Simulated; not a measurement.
# CeAgSb2: which magnetic order is lowest

A self-consistent run ends on one state, which hangs on the start. Several orders of CeAgSb2 are therefore started and their energies compared.

Program: an electronic-structure code. Level of theory: PBE with U = 6 eV on Ce f; plane-wave spin-polarised DFT, collinear, default PAW files, self-consistent single point. Results are calculated unless marked as measured.

In doubt: a part-filled 4f shell, where there is one, can sit in one of many states, so energies may not be the lowest and differences between runs may mislead.

## Step 1: The starting structure

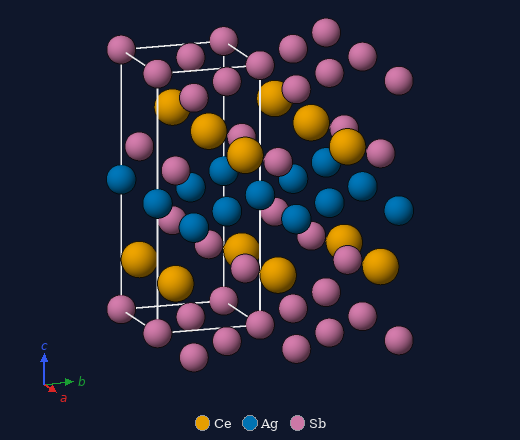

Start, viewed slightly off an axis; cerium orange, silver blue, antimony pink. 2×2×1 cells are drawn. Some periodic images of atoms are drawn too.

## Step 2: Start 1: ferro ++

The density is converged from the given moments; the state reached depends on that start.

All moments start parallel, the simplest order.

input.yaml reads:

```yaml
crystal:
  lattice:
    - [4.3641, 0.0, 0.0]
    - [0.0, 4.3641, 0.0]
    - [0.0, 0.0, 10.722]
  atoms:
    - { symbol: Ce, position: [0.5, 0.0, 0.23788], spin: 1.0 }
    - { symbol: Ce, position: [0.0, 0.5, 0.76212], spin: 1.0 }
    - { symbol: Ag, position: [0.0, 0.0, 0.5] }
    - { symbol: Ag, position: [0.5, 0.5, 0.5] }
    - { symbol: Sb, position: [0.0, 0.0, 0.0] }
    - { symbol: Sb, position: [0.5, 0.5, 0.0] }
    - { symbol: Sb, position: [0.5, 0.0, 0.67363] }
    - { symbol: Sb, position: [0.0, 0.5, 0.32637] }
magnetization:
  spin_polarized: true
kpoints:
  mp_grid: { grid: [8, 8, 4] }
hamiltonian:
  xc: pbe
  hubbard: { sites: [{ species: Ce, l: f, u_eff: 6.0 }] }
scf:
  occupations: { method: fermi_dirac, width: 0.1 }
checkpoint:
  write: ground.run
  compress: false
  write_wavefunctions: false
  write_every: 100000
```

The run is started by

```sh
$ dft run input.yaml --threads 4 --pin off --max-ram 8192MiB --backend cpu --events-out ev --progress --plain --runs-dir out
```

Numbers of over 12 decimals in the logs are rounded to 6 here.

The log of the run:

```text
Ce: projections on atomic orbitals take those of the free atom [Kr 4d10] 4f1 5s2 5p6 5d1 6s2, of charge +0.00 (hamiltonian.pseudopotentials.projection_atoms); the dataset's partial waves leave at most 1.4e-5 of an orbital's norm unspanned inside its sphere
Ag: projections on atomic orbitals take those of the free atom [Ar 3d10] 4s2 4p6 4d10 5s1, of charge +0.00 (hamiltonian.pseudopotentials.projection_atoms); the dataset's partial waves leave at most 1.2e-5 of an orbital's norm unspanned inside its sphere
Sb: projections on atomic orbitals take those of the free atom [Kr] 4d10 5s2 5p3, of charge +0.00 (hamiltonian.pseudopotentials.projection_atoms); the dataset's partial waves leave at most 3.6e-6 of an orbital's norm unspanned inside its sphere
band count auto-derived: 80 (N_el = 122.0; filled up to band 61; 75 by the electrons, moments and atoms)
Engine: dft, aarch64-unknown-linux-gnu
Pseudopotentials: kind: paw
Pseudopotential: Ce, paw, valence charge 12, recommended cutoff 420 eV (normal), Ce.paw
Pseudopotential: Ag, paw, valence charge 19, recommended cutoff 420 eV (normal), Ag.paw
Pseudopotential: Sb, paw, valence charge 15, recommended cutoff 420 eV (normal), Sb.paw
Functional definition: PBE
  parameter kappa = 0.804
  parameter beta = 0.066725
  exchange = pbe_x(kappa = kappa, mu = beta*pi^2/3)
  correlation = pbe_c(beta = beta)
Crystal: 8 atoms, lattice volume = 204.204 Å³
Basis set: ecut = 420 eV, 4035 PW (Γ)
Bands: 87, of which v1, the nominal top of the filled ones, is band 61 counted from 1 (60 counted from 0)
Symmetry: 16 space group operations
Space group: P4/nmm (ITA 129), of the structure as read, at distance tolerance 5.9e-5 Å
Magnetic group: BNS 129.411 (UNI 1071), of the structure as read, at distance tolerance 5.9e-5 Å
k-points: 45 of 256
Non-local potential: Ce, projectors of the file, l = 0: 3, l = 1: 2, l = 2: 2, l = 3: 3
Non-local potential: Ag, projectors of the file, l = 0: 3, l = 1: 2, l = 2: 2, l = 3: 1
Non-local potential: Sb, projectors of the file, l = 0: 2, l = 1: 2, l = 2: 2, l = 3: 2
PAW form: soft (Blöchl's): semilocal exchange-correlation on the pseudo side does not see the compensation charge
PAW one-centre angular grid: Ce, 590 points (default); XC on 64 Gauss nodes
PAW one-centre angular grid: Ag, 590 points (default); XC on 64 Gauss nodes
PAW one-centre angular grid: Sb, 590 points (default); XC on 64 Gauss nodes
Initial density: superposition of atomic densities (chi_scale 0.1, normalization cell, long waves kept (reshape's long-wave potential 0.08 eV rms))
Initial wavefunctions: pseudopotential atomic-orbital guess
Functional: x = pbe(κ = 0.804, μ = 0.219515), c = pbe(β = 0.066725)
SCF iter   1: F=—  HF=-54278.452152 eV  |F-HF|=—  |Δ(HF+E_count)|=         —  Δρ=6.67e-2 (↑3.60e-2 ↓6.67e-2)  dr2=1.82e1  dr2_m=1.08e0  M=2.003 μB ∫|m|=2.133 μB  β_m=0.30  ethr=3.10e-3  ⟨swp⟩=5.8  Hψ=29345  notcnv=0  defer=36
preconditioner: auto → Kerker (q_TF=auto, 2.504 Å⁻¹)  [metal: Δε(μ)=0.022 eV  Ē_g=9.423 eV  σ=0.100 eV  W_gap=0.06  n_scr=56 (ndim 8)  ℏωp=20.5 eV  f_vac=0.001  D(μ)=2.31/eV (n_scr^D=4)]
spin=Collinear: Kerker preconditioning applied to the charge; magnetization (m = ρ↑ − ρ↓) channel mixes plain (no charge-response kernel on spin).
SCF iter   2: F=—  HF=-54275.735330 eV  |F-HF|=—  |Δ(HF+E_count)|=    2.72e0  Δρ=4.50e-2 (↑2.03e-2 ↓4.50e-2)  dr2=5.98e0  dr2_m=5.55e-1  M=1.991 μB ∫|m|=2.125 μB  β_m=0.48  ethr=3.10e-3  ⟨swp⟩=2.4  Hψ=12606  notcnv=0
SCF iter   3: F=—  HF=-54274.427903 eV  |F-HF|=—  |Δ(HF+E_count)|=    1.31e0  Δρ=1.36e-2 (↑7.02e-3 ↓1.36e-2)  dr2=8.31e-1  dr2_m=5.50e-2  M=1.985 μB ∫|m|=2.123 μB  β_m=0.58  ethr=3.10e-3  ⟨swp⟩=2.8  Hψ=16881  notcnv=0
SCF iter   4: F=—  HF=-54274.256988 eV  |F-HF|=—  |Δ(HF+E_count)|=   1.71e-1  Δρ=2.31e-3 (↑2.31e-3 ↓2.24e-3)  dr2=9.67e-2  dr2_m=2.50e-4  M=1.979 μB ∫|m|=2.123 μB  β_m=0.79  ethr=6.81e-4  ⟨swp⟩=2.8  Hψ=16571  notcnv=0
SCF iter   5: F=—  HF=-54274.248125 eV  |F-HF|=—  |Δ(HF+E_count)|=   8.86e-3  Δρ=8.79e-4 (↑7.12e-4 ↓8.79e-4)  dr2=9.46e-3  dr2_m=7.11e-5  M=1.993 μB ∫|m|=2.127 μB  β_m=0.86  ethr=7.93e-5  ⟨swp⟩=2.1  Hψ=15157  notcnv=0
SCF iter   6: F=—  HF=-54274.250427 eV  |F-HF|=—  |Δ(HF+E_count)|=   2.30e-3  Δρ=2.76e-4 (↑2.76e-4 ↓2.59e-4)  dr2=1.13e-3  dr2_m=5.28e-6  M=2.002 μB ∫|m|=2.132 μB  β_m=0.93  ethr=7.75e-6  ⟨swp⟩=2.0  Hψ=11092  notcnv=0
SCF iter   7: F=—  HF=-54274.251067 eV  |F-HF|=—  |Δ(HF+E_count)|=   6.40e-4  Δρ=8.58e-5 (↑8.32e-5 ↓8.58e-5)  dr2=9.23e-5  dr2_m=5.02e-7  M=2.007 μB ∫|m|=2.135 μB  β_m=0.96  ethr=9.24e-7  ⟨swp⟩=2.0  Hψ=12468  notcnv=0
SCF iter   8: F=—  HF=-54274.251081 eV  |F-HF|=—  |Δ(HF+E_count)|=   1.40e-5  Δρ=2.94e-5 (↑2.94e-5 ↓2.69e-5)  dr2=1.39e-5  dr2_m=2.83e-7  M=2.007 μB ∫|m|=2.135 μB  β_m=0.98  ethr=7.56e-8  ⟨swp⟩=2.0  Hψ=13577  notcnv=0
Symmetry: 8 space group operations
k-points: 45 of 256 (time reversal used)
Initial density: handed on by an earlier stage of this run
SCF iter   1: F=—  HF=-54274.263994 eV  |F-HF|=—  |Δ(HF+E_count)|=         —  Δρ=1.32e-2 (↑1.32e-2 ↓5.39e-4)  dr2=7.01e-2  dr2_m=8.72e-2  M=2.021 μB ∫|m|=2.177 μB  ethr=8.20e-7  ⟨swp⟩=8.7  Hψ=46494  notcnv=0  defer=45
iteration 1: the SCF starts in the orbital order of the open f shells that the search before it chose, by its bands or by converging an SCF in each of two, with that order's moments; the next order that was found lies 0.2 meV higher
preconditioner: auto → Kerker (q_TF=auto, 2.504 Å⁻¹)  [metal: Δε(μ)=0.041 eV  Ē_g=9.625 eV  σ=0.100 eV  W_gap=0.10  n_scr=56 (ndim 8)  ℏωp=20.5 eV  f_vac=0.001  D(μ)=2.59/eV (n_scr^D=8)]
spin=Collinear: Kerker preconditioning applied to the charge; magnetization (m = ρ↑ − ρ↓) channel mixes plain (no charge-response kernel on spin).
SCF iter   2: F=—  HF=-54274.275397 eV  |F-HF|=—  |Δ(HF+E_count)|=   1.14e-2  Δρ=7.49e-4 (↑2.77e-4 ↓7.49e-4)  dr2=1.61e-3  dr2_m=3.28e-4  M=2.022 μB ∫|m|=2.197 μB  β_m=0.30  ethr=8.20e-7  ⟨swp⟩=4.1  Hψ=23538  notcnv=0
SCF iter   3: F=—  HF=-54274.275587 eV  |F-HF|=—  |Δ(HF+E_count)|=   1.90e-4  Δρ=5.59e-4 (↑1.99e-4 ↓5.59e-4)  dr2=1.07e-3  dr2_m=1.83e-4  M=2.023 μB ∫|m|=2.199 μB  β_m=0.65  ethr=8.20e-7  ⟨swp⟩=1.0  Hψ=7830  notcnv=0
SCF iter   4: F=—  HF=-54274.275818 eV  |F-HF|=—  |Δ(HF+E_count)|=   2.31e-4  Δρ=4.47e-5 (↑3.81e-5 ↓4.47e-5)  dr2=1.13e-4  dr2_m=3.05e-7  M=2.023 μB ∫|m|=2.203 μB  β_m=0.68  ethr=8.20e-7  ⟨swp⟩=2.0  Hψ=12596  notcnv=0
SCF iter   5: F=—  HF=-54274.275809 eV  |F-HF|=—  |Δ(HF+E_count)|=   8.75e-6  Δρ=4.11e-5 (↑2.42e-5 ↓4.11e-5)  dr2=3.06e-5  dr2_m=7.07e-7  M=2.023 μB ∫|m|=2.204 μB  β_m=0.84  ethr=9.27e-8  ⟨swp⟩=1.3  Hψ=7864  notcnv=0
SCF iter   6: F=—  HF=-54274.275807 eV  |F-HF|=—  |Δ(HF+E_count)|=   2.05e-6  Δρ=1.01e-5 (↑9.11e-6 ↓1.01e-5)  dr2=2.12e-6  dr2_m=5.01e-8  M=2.023 μB ∫|m|=2.204 μB  β_m=0.90  ethr=2.51e-8  ⟨swp⟩=2.0  Hψ=9269  notcnv=0
SCF iter   7: F=—  HF=-54274.275807 eV  |F-HF|=—  |Δ(HF+E_count)|=   2.77e-8  Δρ=3.14e-6 (↑2.95e-6 ↓3.14e-6)  dr2=1.41e-7  dr2_m=2.83e-9  M=2.023 μB ∫|m|=2.204 μB  β_m=0.95  ethr=1.74e-9  ⟨swp⟩=2.0  Hψ=12408  notcnv=0
SCF iter   8: F=-54274.275807 eV  HF=-54274.275807 eV  |F-HF|=6.44e-9  |Δ(HF+E_count)|=   5.38e-8  Δρ=1.58e-6 (↑1.58e-6 ↓1.05e-6)  dr2=1.15e-8  dr2_m=1.02e-9  M=2.023 μB ∫|m|=2.204 μB  ethr=8.20e-11  ⟨swp⟩=4.7  Hψ=24219  notcnv=0
SCF 1 converged in 8 iterations: F = -54274.275807 eV  dr2 = 1.15e-8
  greatest PAW one-centre occupation: 1.000 electrons in one spin orbital (limit 2), on the Ag atom at site 3 (counted from 0), in its partial waves of l = 0
SCF converged after 16 iterations (8 of them in the search for the orbital order of the open f shells)
Magnetization: 2.0232 μB (62.0116 up, 59.9884 down)
Absolute magnetization: 2.1697 μB (∫|ρ↑−ρ↓|, with the PAW one-centre terms)
Spin contamination: 0.1092 ħ² per cell (⟨S²⟩ above its minimum at these occupations)
Per-site moments (μB) at R_I (Å): [(0.998041, 1.331735), (0.998041, 1.331735), (-0.00287944, 1.183172), (-0.00287944, 1.183172), (-0.00680156, 1.272927), (-0.00680156, 1.272927), (-0.00894983, 1.183172), (-0.00894983, 1.183172)]
Free energy (F): -54274.275807 eV
Harris-Foulkes:  -54274.275807 eV  (|F-HF|=6.44e-9)
Internal energy: -54274.199603 eV  (E = F + TS)
E sigma→0 (E₀):  -54274.237705 eV
Entropy (-TS):   -0.076204 eV (-9.526 meV/atom)
Fermi energy:    13.052691 eV
--- Per-component energies (eV) ---
  E_band       = -1153.112013
  E_kinetic    = 2624.016925
  E_local      = -14315.026509  (includes V_loc(G=0)·N_el)
  E_nonlocal   = 1535.154001
  E_hartree    = 6549.604068
  E_xc         = -1371.166145
  E_vxc        = -1352.389233  (∫ρ·V_xc dr)
  E_hubbard    = 0.447315  (on-site DFT+U / exact-exchange correction)
  E_vhub       = -5.500773  (the Hubbard potential's part of the band-sum identity)
  E_paw        = -37069.237780  (= ΣΔE_a)
  E_vpaw       = -2738.580843  (= ΣTr[D̂ρ^β])
  E_aug_tail   = 0.000608  (compensation charges beyond the density's cutoff)
  E_ewald      = -12227.992086
  E_smearing   = -0.076204  (= −TS)
  E_closure    = 0.000000  (closes the sum)
  Σ components = -54274.275807   (vs F -54274.275807, Δ=0.00e0)
--- Band table (eV; the first three rows and the last of 90) ---
  k-point 0 ↑: bands = [... 57 lower, 11.8280, 11.8280, 12.1592, 13.2547, 13.4428, 13.4428, 15.1116, 15.1116, ... 22 higher]
  k-point 1 ↑: bands = [... 57 lower, 11.7785, 11.7785, 11.9348, 13.1656, 13.4893, 13.4893, 15.1285, 15.1835, ... 22 higher]
  k-point 2 ↑: bands = [... 57 lower, 11.7303, 11.7303, 11.8467, 13.0663, 13.5337, 13.5337, 15.0551, 15.1287, ... 22 higher]
  k-point 44 ↓: bands = [... 57 lower, 11.0571, 11.2622, 11.2622, 14.8571, 14.8571, 16.1112, 16.1112, 16.2080, ... 22 higher]
Occupation matrices written to <dir>
```

It took 1.8 min on 4 threads of Arm Neoverse V2, shared host; peak memory 1.8 GiB; 7 min of CPU time.

Site moment by atom:

```
atom  site moment (μB)
 Ce1             0.998
 Ce2             0.998
 Ag3            -0.003
 Ag4            -0.003
 Sb5            -0.007
 Sb6            -0.007
 Sb7            -0.009
 Sb8            -0.009
```

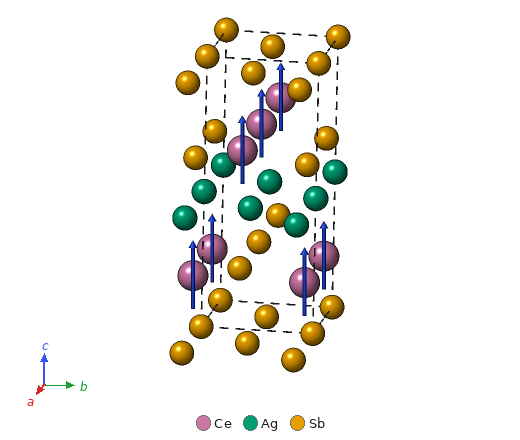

Site moment as arrows, the longest 0.998 μB. Up and down stand for the sign. Arrows give size and sign along the axis of quantisation, drawn up and down the page. 2×1×1 cells are drawn. Some periodic images of atoms are drawn too.

The run ends ferromagnetic, with moments up to 0.998 μB.

(Continued in part 2 of 3.)

[Logs and program files are shortened in this print: banners, set-up blocks, solver, clock and traceback lines can be left out without a mark of their own.]

[Logs are printed without paths, hosts, clocks, repeated set-up lines and the standing remarks that a program may print on its own settings, such as how far it seeks lower states.]

[Hosts, paths, dates, database ids (printed as entryN), source tags and the programs' standing remarks are cut or masked in the printed files.]

[Where a cell is said to come from a database of computed structures, the database is the Materials Project.]
